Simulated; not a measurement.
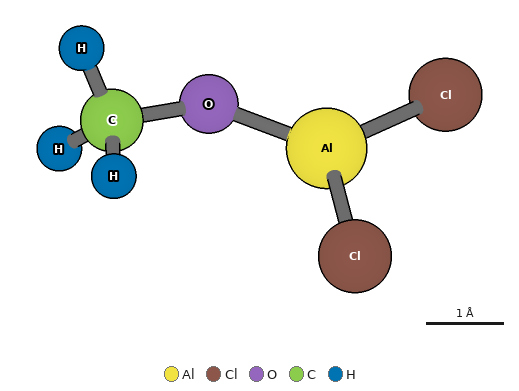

The input geometry (ball-and-stick view, seen at a tilt). Sticks mark near contacts. Bond lengths as drawn: Al–Cl 2.07 to 2.08 Å, Al–O 1.66 Å, C–H 1.09 to 1.10 Å and C–O 1.40 Å.

# Frequency calculation, with input and output: CH$_{3}$AlCl$_{2}$O

System: CH$_{3}$AlCl$_{2}$O.
Method: RKS PBE0-D4/def2-TZVP.

The geometry comes from this level: PBE0-D4/def2-TZVP. Figures and captions count atoms from 1; the log counts them from 0 in places.

**Input file**
```yaml
crystal:
  periodic: [false, false, false]
  atoms:
    - {symbol: Al, position_ang: [-1.054641, 0.696930, -0.307433]}
    - {symbol: Cl, position_ang: [-1.498631, -0.238145, -2.112013]}
    - {symbol: Cl, position_ang: [-2.527410, 1.732919, 0.715409]}
    - {symbol: O, position_ang: [0.479399, 0.625673, 0.334140]}
    - {symbol: C, position_ang: [1.701292, 0.047473, -0.037106]}
    - {symbol: H, position_ang: [2.463791, 0.826061, -0.129634]}
    - {symbol: H, position_ang: [2.024606, -0.657495, 0.734049]}
    - {symbol: H, position_ang: [1.636101, -0.488282, -0.990410]}
basis:
  gaussian: {orbitals: def2-TZVP}
hamiltonian: {xc: pbe0, dispersion: d4}
phonons: {temperatures: {t_min: 298.15, t_max: 900, t_step: 200}}
```

Hardware: 8 threads of Arm Neoverse V1, 23 GiB of memory available, shared host.

Launched with:
```bash
dft run in.yaml --threads 8 --pin off --events-out ev --progress --plain --max-ram 19148MiB
```

**Log**
```
Functional definition: PBE0
  name "PBE0"
  cite "Adamo & Barone, J. Chem. Phys. 110, 6158 (1999) doi:10.1063/1.478522"
  cite "Perdew, Burke & Ernzerhof, Phys. Rev. Lett. 77, 3865 (1996) doi:10.1103/PhysRevLett.77.3865"
  parent pbe
  parameter a = 0.25
  parameter kappa = 0.804
  parameter beta = 0.06672455060314922
  exchange = (1 - a)*pbe_x(kappa = kappa, mu = beta*pi^2/3) + a*exact_x
  correlation = pbe_c(beta = beta)
1278 factors; their error is unknown
mean field evaluation 1: about -34761.6823 eV, gradient 5.6e1 eV
mean field evaluation 2: about -34748.4475 eV, gradient 1.0e2 eV
mean field evaluation 4: about -34767.6145 eV, gradient 4.4e0 eV
mean field evaluation 8: about -34767.6477 eV, gradient 6.4e-2 eV
mean field evaluation 16: about -34767.7340 eV, gradient 6.8e-5 eV
mean field -34767.73396352 eV, -1277.6906567428 hartree, gradient 6.8e-5 eV, S^2 0.000000; 0 other end points of the search recorded, 0 dependent functions left out
the calculation of the forces begins
reference -34767.73399633 eV, -1277.6906579485 hartree; 32, 32 occupied and 159, 159 virtual orbitals, 1278 factors
these checks for a lower state are left out or cut short: stability, starts, cluster_reference, orbital_swaps, neighbouring_geometries, increment
1278 factors; their error is unknown
mean field -34767.73386087 eV, -1277.6906529705 hartree, gradient 2.5e-6 eV, S^2 0.000000; 0 other end points of the search recorded, 0 dependent functions left out
[... from here on the field's lines of each further geometry are left out, up to the last ...]
the calculation of the forces begins
reference -34767.73391884 eV, -1277.6906551008 hartree; 32, 32 occupied and 159, 159 virtual orbitals, 1278 factors
these checks for a lower state are left out or cut short: stability, starts, cluster_reference, orbital_swaps, neighbouring_geometries, increment
1278 factors; their error is unknown
mean field evaluation 352: about -34767.7339 eV, gradient 2.4e-6 eV
mean field -34767.73388143 eV, -1277.6906537262 hartree, gradient 2.5e-6 eV, S^2 0.000000; 0 other end points of the search recorded, 0 dependent functions left out
the calculation of the forces begins
reference -34767.73391424 eV, -1277.6906549319 hartree; 32, 32 occupied and 159, 159 virtual orbitals, 1278 factors
Total energy: -34767.89791839 eV, -1277.6966819732 hartree
Atom 0 at    -1.054641     0.696930    -0.307433 Å, force     0.000702    -0.000619    -0.000876 eV/Å
Atom 1 at    -1.498631    -0.238145    -2.112013 Å, force     0.000300     0.000312     0.000389 eV/Å
Atom 2 at    -2.527410     1.732919     0.715409 Å, force    -0.000105     0.000145     0.000220 eV/Å
Atom 3 at     0.479399     0.625673     0.334140 Å, force    -0.001979     0.000922     0.001434 eV/Å
Atom 4 at     1.701292     0.047473    -0.037106 Å, force     0.001873    -0.000811    -0.001213 eV/Å
Atom 5 at     2.463791     0.826061    -0.129634 Å, force    -0.000481    -0.000276    -0.000151 eV/Å
Atom 6 at     2.024606    -0.657495     0.734049 Å, force    -0.000199     0.000351     0.000029 eV/Å
Atom 7 at     1.636101    -0.488282    -0.990410 Å, force    -0.000111    -0.000025     0.000169 eV/Å
Dipole moment:     0.341959    -0.116110    -0.026423 e Å
Vibrations: 84.30 84.61 100.84 145.29 236.06 243.41 420.40 622.08 775.09 1180.90 1190.76 1234.45 1486.26 1495.40 1501.09 3020.89 3090.29 3100.50 cm⁻¹, zero-point energy 1.240625 eV
```

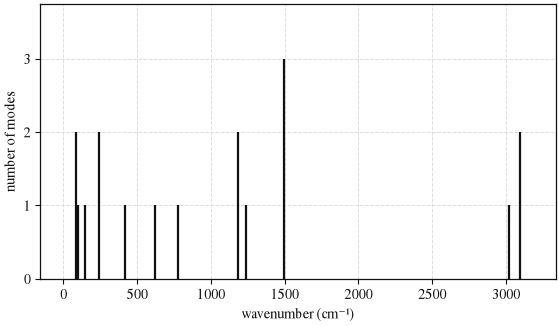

Harmonic vibrational wavenumbers from the force constants; neighbouring modes closer than 14 cm⁻¹ are counted in one stick. 18 modes from 84 to 3100 cm⁻¹, none imaginary.

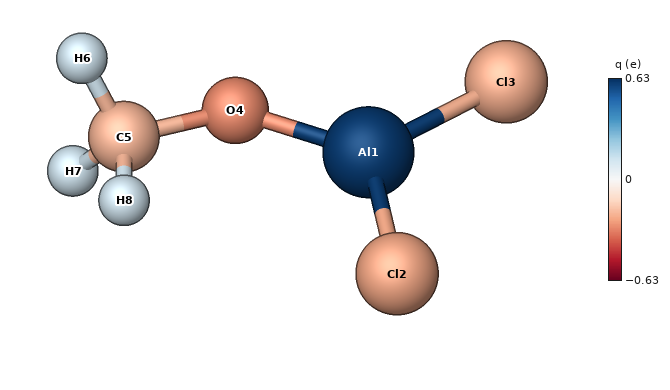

Mulliken charges, as the colour of each atom (ball-and-stick view, seen at a tilt; atoms are numbered from 1 in the order of the input; Mulliken charges depend strongly on the basis). By element: Al +0.60, Cl −0.24 to −0.22, O −0.30, C −0.21 and H +0.12 to +0.13 e.

**Summary**

| quantity | value |
| --- | --- |
| outcome | converged |
| total energy | −34767.8979 eV |
| mean-field energy | −34767.7340 eV |
| dispersion energy | −0.1639 eV |
| largest force (length of the vector) | 0.003 eV/Å |
| dipole moment | 1.74 D |
| wall time | 67 s (CPU time 8 min) |
| peak memory | 0.55 GiB |
